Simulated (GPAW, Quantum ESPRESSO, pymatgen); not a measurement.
## Ag (Silver): is the PBE cell converged?

The experiment: a structure determination of Ag (Silver) (doi:10.1007/BF01174717, 1988; from the Crystallography Open Database) gives coordinates of symmetry Fm-3m and, in the standard setting, a = 4.0860 Å, at 293 K. Of 2 other database entries left by a screen for date, conditions and known doubts (one for each paper, copies merged, outliers from papers on other subjects dropped), 2 agree within 0.3 % on the edges; their volumes differ by less than 0.1 %. The database also has entries of this formula in P6_3/mmc, which weren't examined. The calculations give a static lattice, without the thermal and zero-point expansion that the measured cell holds, so a cell somewhat smaller than measured can be the better one. The base settings aren't converged: a higher cutoff moves the PBE volume by +1.7 %. Before PBE is judged against this, how far do numerical settings and the program move its result?

Main program and level: Quantum ESPRESSO 7.5; plane-wave DFT, scalar-relativistic, without spin-orbit coupling; levels PBE, program as each step says.

## Step 1: Starting point

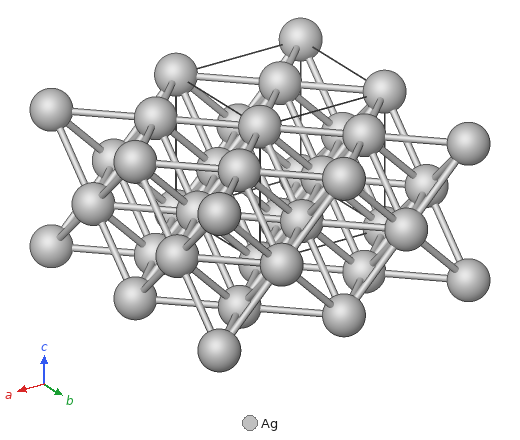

The starting structure, seen from a free direction (silver light grey). 2×2×1 cells are drawn. This picture shows the conventional cell, with its axes. Some periodic images of atoms are drawn too.

Coordinates:

```cif
data_structure
_symmetry_space_group_name_H-M 'P 1'
_symmetry_Int_Tables_number 1
_cell_length_a 2.8892
_cell_length_b 2.8892
_cell_length_c 2.8892
_cell_angle_alpha 60.000
_cell_angle_beta 60.000
_cell_angle_gamma 60.000
_cell_volume 17.05
loop_
_atom_site_label
_atom_site_type_symbol
_atom_site_fract_x
_atom_site_fract_y
_atom_site_fract_z
_atom_site_occupancy
Ag1 Ag 0.00000 0.00000 0.00000 1
```

## Step 2: PBE, the base run (Quantum ESPRESSO, GBRV 1.5 ultrasoft)

PBE is the base level; it sets the cell against which the other runs are read. The cutoff is 544 eV.

pw.in

```
&control
  calculation = 'vc-relax'
  pseudo_dir = './'
  outdir = './tmp'
  disk_io = 'none'
  tstress = .true.
  tprnfor = .true.
  forc_conv_thr = 3.89e-04
  etot_conv_thr = 1.0e-4
  nstep = 60
/
&system
  ibrav = 0
  nat = 1
  ntyp = 1
  ecutwfc = 40
  ecutrho = 240
  occupations = 'smearing'
  smearing = 'fd'
  degauss = 0.00367
/
&electrons
  conv_thr = 5.0e-09
  mixing_beta = 0.4
  electron_maxstep = 120
/
&ions
/
&cell
  press_conv_thr = 0.15
/
ATOMIC_SPECIES
  Ag 107.868 ag_pbe_v1.4.uspp.F.UPF
CELL_PARAMETERS angstrom
  0.00000000 2.04300000 2.04300000
  2.04300000 0.00000000 2.04300000
  2.04300000 2.04300000 0.00000000
ATOMIC_POSITIONS crystal
  Ag 0.00000000 0.00000000 0.00000000
K_POINTS automatic
  14 14 14 0 0 0
```

Launch:

```sh
OMP_NUM_THREADS=1 mpirun -n 4 pw.x -nk 4 -in pw.in > pw.x.log
```

The log of the run:

```text
Program PWSCF v.7.5 starts

     This program is part of the open-source Quantum ESPRESSO suite
     for quantum simulation of materials; please cite
         "P. Giannozzi et al., J. Phys.:Condens. Matter 21 395502 (2009);
         "P. Giannozzi et al., J. Phys.:Condens. Matter 29 465901 (2017);
         "P. Giannozzi et al., J. Chem. Phys. 152 154105 (2020);
          URL
     in publications or presentations arising from this work. More details at

     Parallel version (MPI & OpenMP), running on       4 processor cores
     Number of MPI processes:                 4
     Threads/MPI process:                     1

     MPI processes distributed on     1 nodes
     94253 MiB available memory on the printing compute node when the environment starts

     Current dimensions of program PWSCF are:
     Max number of different atomic species (ntypx) = 10
     Max number of k-points (npk) =  40000
     Max angular momentum in pseudopotentials (lmaxx) =  4
     Message from routine setup:
     using ibrav=0 with symmetry is DISCOURAGED, use correct ibrav instead

     K-points division:     npool     =       4
     Subspace diagonalization in iterative solution of the eigenvalue problem:
     a serial algorithm will be used

     G-vector sticks info
     --------------------
     sticks:   dense  smooth     PW     G-vecs:    dense   smooth      PW
     Sum         499     313    109                 7239     3839     749

     Using Slab Decomposition

     bravais-lattice index     =            0
     lattice parameter (alat)  =       5.4599  a.u.
     unit-cell volume          =     115.0884 (a.u.)^3
     number of atoms/cell      =            1
     number of atomic types    =            1
     number of electrons       =        19.00
     number of Kohn-Sham states=           14
     kinetic-energy cutoff     =      40.0000  Ry
     charge density cutoff     =     240.0000  Ry
     scf convergence threshold =      5.0E-09
     mixing beta               =       0.4000
     number of iterations used =            8  plain     mixing
     energy convergence thresh.=      1.0E-04
     force convergence thresh. =      3.9E-04
     press convergence thresh. =      1.5E-01
     Exchange-correlation=  SLA  PW   PBX  PBC
                           (   1   4   3   4   0   0   0)
     nstep                     =           60

     celldm(1)=   5.459869  celldm(2)=   0.000000  celldm(3)=   0.000000
     celldm(4)=   0.000000  celldm(5)=   0.000000  celldm(6)=   0.000000

     crystal axes: (cart. coord. in units of alat)
               a(1) = (   0.000000   0.707107   0.707107 )
               a(2) = (   0.707107   0.000000   0.707107 )
               a(3) = (   0.707107   0.707107   0.000000 )

     reciprocal axes: (cart. coord. in units 2 pi/alat)
               b(1) = ( -0.707107  0.707107  0.707107 )
               b(2) = (  0.707107 -0.707107  0.707107 )
               b(3) = (  0.707107  0.707107 -0.707107 )

     PseudoPot. # 1 for Ag read from file:
     ./ag_pbe_v1.4.uspp.F.UPF
     Pseudo is Ultrasoft + core correction, Zval = 19.0
     Generated by new atomic code, or converted to UPF format
     Using radial grid of  887 points,  6 beta functions with:
                l(1) =   0
                l(2) =   0
                l(3) =   1
                l(4) =   1
                l(5) =   2
                l(6) =   2
     Q(r) pseudized with  6 coefficients,  rinner =    1.300   1.300   1.300
                                                       1.300   1.300

     atomic species   valence    mass     pseudopotential
     Ag               19.00   107.86800     Ag( 1.00)

     48 Sym. Ops., with inversion, found

   Cartesian axes

     site n.     atom                  positions (alat units)
         1        Ag     tau(   1) = (   0.0000000   0.0000000   0.0000000  )

     number of k points=   104  Fermi-Dirac smearing, width (Ry)=  0.0037
     [... k-point list left out ...]

     Dense  grid:     7239 G-vectors     FFT dimensions: (  27,  27,  27)

     Smooth grid:     3839 G-vectors     FFT dimensions: (  24,  24,  24)

     Estimated max dynamical RAM per process >      15.39 MB

     Estimated total dynamical RAM >      56.24 MB

     Initial potential from superposition of free atoms

     starting charge      18.5000, renormalised to      19.0000
     Starting wfcs are   13 randomized atomic wfcs +    1 random wfcs

     total cpu time spent up to now is        0.9 secs

     per-process dynamical memory:    14.1 Mb

     Self-consistent Calculation

     iteration #  1     ecut=    40.00 Ry     beta= 0.40
     Davidson diagonalization with overlap
     ethr =  1.00E-02,  avg # of iterations =  4.2

     total cpu time spent up to now is        1.5 secs

     total energy              =    -295.32829879 Ry
     estimated scf accuracy    <       1.14174176 Ry

     iteration #  2     ecut=    40.00 Ry     beta= 0.40
     Davidson diagonalization with overlap
     ethr =  6.01E-03,  avg # of iterations =  2.0

     total cpu time spent up to now is        2.0 secs

     total energy              =    -295.61399916 Ry
     estimated scf accuracy    <       0.03832132 Ry

     iteration #  3     ecut=    40.00 Ry     beta= 0.40
     Davidson diagonalization with overlap
[...]
The G-vectors are recalculated for the final unit cell
     Results may differ from those at the preceding step.

     G-vector sticks info
     --------------------
     sticks:   dense  smooth     PW     G-vecs:    dense   smooth      PW
     Sum         499     337    121                 7391     4015     869

     Using Slab Decomposition

     bravais-lattice index     =            0
     lattice parameter (alat)  =       5.4599  a.u.
     unit-cell volume          =     118.5268 (a.u.)^3
     number of atoms/cell      =            1
     number of atomic types    =            1
     number of electrons       =        19.00
     number of Kohn-Sham states=           14
     kinetic-energy cutoff     =      40.0000  Ry
     charge density cutoff     =     240.0000  Ry
     scf convergence threshold =      5.0E-11
     mixing beta               =       0.4000
     number of iterations used =            8  plain     mixing
     press convergence thresh. =      1.5E-01
     Exchange-correlation=  SLA  PW   PBX  PBC
                           (   1   4   3   4   0   0   0)

     celldm(1)=   5.459869  celldm(2)=   0.000000  celldm(3)=   0.000000
     celldm(4)=   0.000000  celldm(5)=   0.000000  celldm(6)=   0.000000

     crystal axes: (cart. coord. in units of alat)
               a(1) = (   0.000000   0.714080   0.714080 )
               a(2) = (   0.714080   0.000000   0.714080 )
               a(3) = (   0.714080   0.714080   0.000000 )

     reciprocal axes: (cart. coord. in units 2 pi/alat)
               b(1) = ( -0.700202  0.700202  0.700202 )
               b(2) = (  0.700202 -0.700202  0.700202 )
               b(3) = (  0.700202  0.700202 -0.700202 )

     PseudoPot. # 1 for Ag read from file:
     ./ag_pbe_v1.4.uspp.F.UPF
     Pseudo is Ultrasoft + core correction, Zval = 19.0
     Generated by new atomic code, or converted to UPF format
     Using radial grid of  887 points,  6 beta functions with:
                l(1) =   0
                l(2) =   0
                l(3) =   1
                l(4) =   1
                l(5) =   2
                l(6) =   2
     Q(r) pseudized with  6 coefficients,  rinner =    1.300   1.300   1.300
                                                       1.300   1.300

     atomic species   valence    mass     pseudopotential
     Ag               19.00   107.86800     Ag( 1.00)

     48 Sym. Ops., with inversion, found

   Cartesian axes

     site n.     atom                  positions (alat units)
         1        Ag     tau(   1) = (   0.0000000   0.0000000   0.0000000  )

     number of k points=   104  Fermi-Dirac smearing, width (Ry)=  0.0037
     [... k-point list left out ...]

     Dense  grid:     7391 G-vectors     FFT dimensions: (  27,  27,  27)

     Smooth grid:     4015 G-vectors     FFT dimensions: (  24,  24,  24)

     Estimated max dynamical RAM per process >      15.71 MB

     Estimated total dynamical RAM >      57.41 MB

     Initial potential from superposition of free atoms

     starting charge      18.5000, renormalised to      19.0000
     Starting wfcs are   13 randomized atomic wfcs +    1 random wfcs

[...]
per-process dynamical memory:    20.9 Mb

     Self-consistent Calculation

[...]
c_bands:  1 eigenvalues not converged
[...]
total energy              =    -295.62111790 Ry
[...]
iteration #  5     ecut=    40.00 Ry     beta= 0.40
     Davidson diagonalization with overlap
     ethr =  9.14E-07,  avg # of iterations =  2.1

     total cpu time spent up to now is       16.0 secs

     total energy              =    -295.62116551 Ry
     estimated scf accuracy    <       0.00003403 Ry

     iteration #  6     ecut=    40.00 Ry     beta= 0.40
     Davidson diagonalization with overlap
     ethr =  1.79E-07,  avg # of iterations =  1.4

     total cpu time spent up to now is       16.4 secs

     total energy              =    -295.62116916 Ry
     estimated scf accuracy    <       0.00000128 Ry

     iteration #  7     ecut=    40.00 Ry     beta= 0.40
     Davidson diagonalization with overlap
     ethr =  6.73E-09,  avg # of iterations =  2.0

     total cpu time spent up to now is       16.9 secs

     total energy              =    -295.62116935 Ry
     estimated scf accuracy    <          7.4E-09 Ry

     iteration #  8     ecut=    40.00 Ry     beta= 0.40
     Davidson diagonalization with overlap
     ethr =  3.90E-11,  avg # of iterations =  2.0

     total cpu time spent up to now is       17.4 secs

     total energy              =    -295.62116935 Ry
     estimated scf accuracy    <          6.1E-10 Ry

     iteration #  9     ecut=    40.00 Ry     beta= 0.40
     Davidson diagonalization with overlap
     ethr =  3.19E-12,  avg # of iterations =  2.0

     total cpu time spent up to now is       17.9 secs

     End of self-consistent calculation
     [... eigenvalues left out ...]
     the Fermi energy is    16.6532 ev

!    total energy              =    -295.62116935 Ry
     estimated scf accuracy    <          2.8E-12 Ry
     smearing contrib. (-TS)   =      -0.00018186 Ry
     internal energy E=F+TS    =    -295.62098749 Ry

     The total energy is F=E-TS. E is the sum of the following terms:
     one-electron contribution =    -127.46359756 Ry
     hartree contribution      =      73.08614679 Ry
     xc contribution           =     -28.98035103 Ry
     ewald contribution        =    -212.26318569 Ry

     convergence has been achieved in   9 iterations

     Forces acting on atoms (cartesian axes, Ry/au):

     atom    1 type  1   force =     0.00000000    0.00000000    0.00000000

     Total force =     0.000000     Total SCF correction =     0.000000

     Computing stress (Cartesian axis) and pressure

          total   stress  (Ry/bohr**3)                   (kbar)     P=       -1.45
  -0.00000984  -0.00000000  -0.00000000           -1.45       -0.00       -0.00
  -0.00000000  -0.00000984  -0.00000000           -0.00       -1.45       -0.00
  -0.00000000  -0.00000000  -0.00000984           -0.00       -0.00       -1.45

     Message from routine punch:
     Nothing written, as per user request (disk_io='none')

     [... timings left out ...]
=------------------------------------------------------------------------------=
   JOB DONE.
=------------------------------------------------------------------------------=
```

Wall time 19 s (4 MPI ranks of Arm Neoverse N1, shared host); peak memory 0.22 GiB; 74 s of CPU time.

The steps of the relaxation:

| step | energy less that of the first step (eV) | largest force (eV/Å) | volume (Å³) |
| --- | --- | --- | --- |
| 1 | 0.0000 | 0.0000 | 17.05 |
| 2 | -0.0035 | 0.0000 | 17.32 |
| 3 | -0.0046 | 0.0000 | 17.54 |
| 4 | -0.0046 | 0.0000 | 17.56 |
| 5 | -0.0104 | 0.0000 | 17.56 |

| conventional cell, symmetrised | before | after | change |
| --- | --- | --- | --- |
| a (Å) | 4.086 | 4.126 | +1.0 % |
| b (Å) | 4.086 | 4.126 | +1.0 % |
| c (Å) | 4.086 | 4.126 | +1.0 % |
| volume (Å³/atom) | 17.05 | 17.56 | +3.0 % |

The relaxed structure:

```
CELL_PARAMETERS angstrom
0.00000 2.06315 2.06315
2.06315 0.00000 2.06315
2.06315 2.06315 0.00000
ATOMIC_POSITIONS crystal
Ag 0.00000 0.00000 0.00000
```

Quantum ESPRESSO ends a cell relaxation with one calculation on a basis chosen anew, whose energy isn't comparable with those of the walk. The program keeps the symmetry of the start, so no distortion to lower symmetry was tested.

Conventional cell: a = 4.1263 Å (+0.99 %); volume 17.564 Å³ an atom.

PBE: volume error +3.0 %.

## Step 3: PBE, k-mesh 7×7×7

This run takes the base input with another k-mesh, to see whether the cell has converged in Brillouin-zone sampling.

pw.in: that of step 2 with these lines changed.

```diff
@@ -40,2 +40,2 @@
 K_POINTS automatic
-  14 14 14 0 0 0
+  7 7 7 0 0 0
```

The log of the run:

```text
[banner, memory and clock lines left out]
Program PWSCF v.7.5 starts

          URL

     Message from routine setup:
     using ibrav=0 with symmetry is DISCOURAGED, use correct ibrav instead

     G-vector sticks info

     bravais-lattice index     =            0
     lattice parameter (alat)  =       5.4599  a.u.
     unit-cell volume          =     115.0884 (a.u.)^3
     number of atoms/cell      =            1
[...]
Total force =     0.000000     Total SCF correction =     0.000000

     Computing stress (Cartesian axis) and pressure

          total   stress  (Ry/bohr**3)                   (kbar)     P=       -1.13
[...]
-0.00000000  -0.00000768  -0.00000000           -0.00       -1.13       -0.00
  -0.00000000  -0.00000000  -0.00000768           -0.00       -0.00       -1.13

     Message from routine punch:
     Nothing written, as per user request (disk_io='none')

     [... timings left out ...]
[key lines of the parts left out:]
!    total energy              =    -295.62472593 Ry
the Fermi energy is    17.2272 ev
convergence has been achieved in   9 iterations
```

Elapsed: 5.7 s, on 4 MPI ranks; peak memory 0.2 GiB.

Conventional cell: a = 4.1204 Å (+0.84 %); volume 17.489 Å³ an atom.

PBE, k-mesh 7×7×7: volume error +2.5 %, against +3.0 % for PBE; the edges move by 0.14 % at most.

## Step 4: PBE, cutoff 735 eV

This run takes the base input with another plane-wave cutoff, for wavefunctions and density alike. Stress converges more slowly with the basis than energy does, so cells feel a low cutoff first.

pw.in: that of step 3 with these lines changed.

```diff
@@ -15,4 +15,4 @@
   ntyp = 1
-  ecutwfc = 40
-  ecutrho = 240
+  ecutwfc = 54
+  ecutrho = 324
   occupations = 'smearing'
@@ -40,2 +40,2 @@
 K_POINTS automatic
-  7 7 7 0 0 0
+  14 14 14 0 0 0
```

The log of the run:

```text
[banner, memory and clock lines left out]
Program PWSCF v.7.5 starts

          URL

     Message from routine setup:
     using ibrav=0 with symmetry is DISCOURAGED, use correct ibrav instead

     G-vector sticks info

     bravais-lattice index     =            0
     lattice parameter (alat)  =       5.4599  a.u.
     unit-cell volume          =     115.0884 (a.u.)^3
     number of atoms/cell      =            1
[...]
Total force =     0.000000     Total SCF correction =     0.000000

     Computing stress (Cartesian axis) and pressure

          total   stress  (Ry/bohr**3)                   (kbar)     P=       -1.36
[...]
0.00000000  -0.00000925  -0.00000000            0.00       -1.36       -0.00
   0.00000000  -0.00000000  -0.00000925            0.00       -0.00       -1.36

     Message from routine punch:
     Nothing written, as per user request (disk_io='none')

     [... timings left out ...]
[key lines of the parts left out:]
!    total energy              =    -295.62446049 Ry
the Fermi energy is    16.2864 ev
convergence has been achieved in   9 iterations
```

Wall time 23 s (4 MPI ranks); peak memory 0.25 GiB.

Conventional cell: a = 4.1496 Å (+1.56 %); volume 17.863 Å³ an atom.

PBE, cutoff 735 eV: volume error +4.7 %, against +3.0 % for PBE; the edges move by 0.56 % at most.

## Step 5: PBE, k-mesh 10×10×10

This run takes the base input with another k-mesh, to see whether the cell has converged in Brillouin-zone sampling.

pw.in: that of step 4 with these lines changed.

```diff
@@ -15,4 +15,4 @@
   ntyp = 1
-  ecutwfc = 54
-  ecutrho = 324
+  ecutwfc = 40
+  ecutrho = 240
   occupations = 'smearing'
@@ -40,2 +40,2 @@
 K_POINTS automatic
-  14 14 14 0 0 0
+  10 10 10 0 0 0
```

The log of the run:

```text
[banner, memory and clock lines left out]
Program PWSCF v.7.5 starts

          URL

     Message from routine setup:
     using ibrav=0 with symmetry is DISCOURAGED, use correct ibrav instead

     G-vector sticks info

     bravais-lattice index     =            0
     lattice parameter (alat)  =       5.4599  a.u.
     unit-cell volume          =     115.0884 (a.u.)^3
     number of atoms/cell      =            1
[...]
Total force =     0.000000     Total SCF correction =     0.000000

     Computing stress (Cartesian axis) and pressure

          total   stress  (Ry/bohr**3)                   (kbar)     P=       -1.57
[...]
-0.00000000  -0.00001065  -0.00000000           -0.00       -1.57       -0.00
   0.00000000  -0.00000000  -0.00001065            0.00       -0.00       -1.57

     Message from routine punch:
     Nothing written, as per user request (disk_io='none')

     [... timings left out ...]
[key lines of the parts left out:]
!    total energy              =    -295.62029280 Ry
the Fermi energy is    16.6065 ev
convergence has been achieved in   9 iterations
```

It took 9.7 s on 4 MPI ranks; peak memory 0.21 GiB.

Conventional cell: a = 4.1300 Å (+1.08 %); volume 17.612 Å³ an atom.

PBE, k-mesh 10×10×10: volume error +3.3 %, against +3.0 % for PBE; the edges move by 0.09 % at most.

[end of part 1 of 2]

[Logs are printed without paths, hosts, clocks, repeated set-up lines and the standing remarks that a program may print on its own settings, such as how far it seeks lower states.]

[Hosts, paths, dates, database ids (printed as entryN), source tags and the programs' standing remarks are cut or masked in the printed files.]

[Quantum ESPRESSO's closing line is left out.]
